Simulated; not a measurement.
# Which axis? Three views of SrI₂

SrI₂ (space group Pnma, No. 62), with a = 12.573 Å, b = 5.036 Å and c = 8.514 Å. The picture shows the structure after relaxing cell and atoms with PBE.

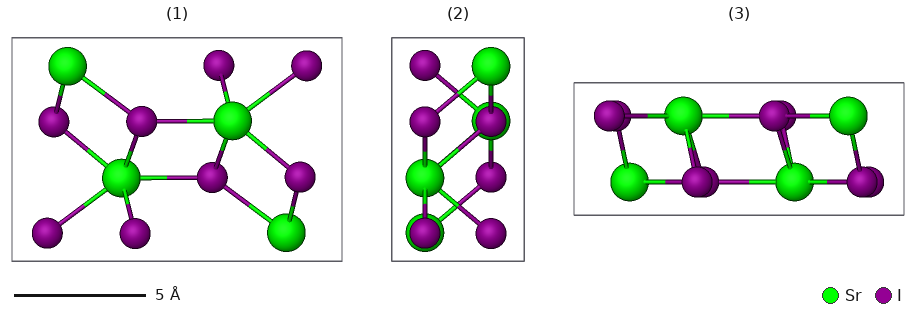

**Panel (1) looks down which axis?** Down b: its outline is spanned by a and c (12.57 by 8.51 Å), which the scale bar confirms.

**Panel (2) looks down which axis?** Down a: its outline is spanned by b and c (5.04 by 8.51 Å), which the scale bar confirms.

**Panel (3) looks down which axis?** Down c: its outline is spanned by a and b (12.57 by 5.04 Å), which the scale bar confirms.

The structure is taken as given: this run doesn't tell whether it is the form that the compound takes at room conditions.

Measured cost: 54 s on 4 threads of Arm Neoverse V2, shared host (cell relaxation, PBE, SrI2, 12 atoms, k-mesh 3×6×3, cutoff 420 eV).
